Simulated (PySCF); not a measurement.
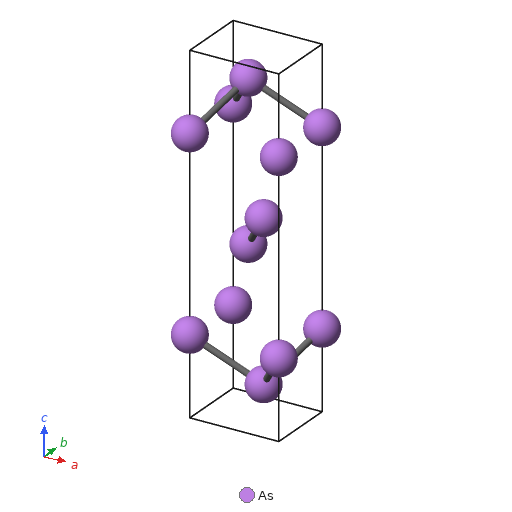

System: As, space group R-3m (No. 166). The picture shows the conventional cell.

The given structure:
```cif
data_structure
_symmetry_space_group_name_H-M 'P 1'
_symmetry_Int_Tables_number 1
_cell_length_a 4.1310
_cell_length_b 4.1310
_cell_length_c 4.1310
_cell_angle_alpha 54.167
_cell_angle_beta 54.167
_cell_angle_gamma 54.167
_cell_volume 43.06
loop_
_atom_site_label
_atom_site_type_symbol
_atom_site_fract_x
_atom_site_fract_y
_atom_site_fract_z
_atom_site_occupancy
As1 As 0.22600 0.22600 0.22600 1
As2 As 0.77400 0.77400 0.77400 1
```

How it was computed, with PySCF 2.14.0: periodic DFT in Gaussian orbitals, no spin polarisation; energies at scaled volumes of the given cell, shape and fractions fixed, counted from the fit's minimum, third-order Birch-Murnaghan fit. Level: BLYP with D3(BJ).

k mesh 7×7×7; occupations Fermi–Dirac; smearing width 0.05 eV; potentials DZVP MOLOPT SR/GTH PBE; density cutoff 50 Ha; program settings basis As DZVP-MOLOPT-SR-GTH-q5.

What does the calculation give for the energy against volume? The volume takes the values 20.24, 20.67, 21.10, 21.53, 21.96, 22.39, 22.82 Å³/atom.

A third-order Birch–Murnaghan fit gives V0 = 22.11 Å³/atom, B0 = 72.1 GPa and B′ = 4.2. The energy is 41.57 meV/atom at volume 20.24 Å³/atom and 4.88 meV/atom at 22.82 Å³/atom; the lowest computed point is at volume 21.96 Å³/atom (0.23 meV/atom), in a single well.

```csv
volume (Å³/atom),energy (meV/atom)
20.24,41.57
20.67,23.75
21.10,11.26
21.53,3.58
21.96,0.23
22.39,0.79
22.82,4.88
```

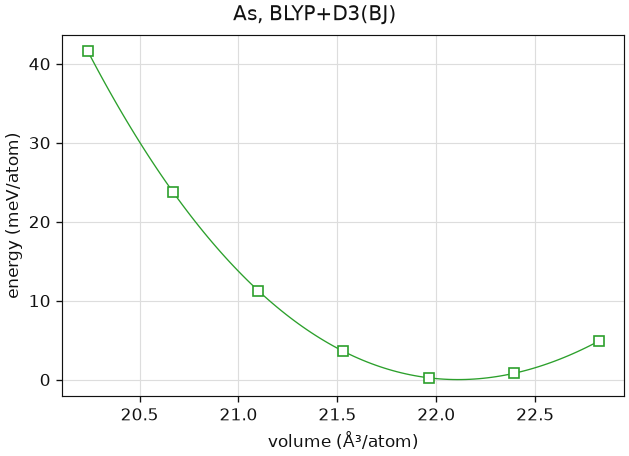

Caveats: shape and atomic fractions are frozen while scaling, which makes layered, chain and framework solids too stiff.

The PySCF run behind this (2 atoms in its input) needed 15 min on 4 threads of AMD EPYC (Zen 3). The host was shared, so the time is rough.
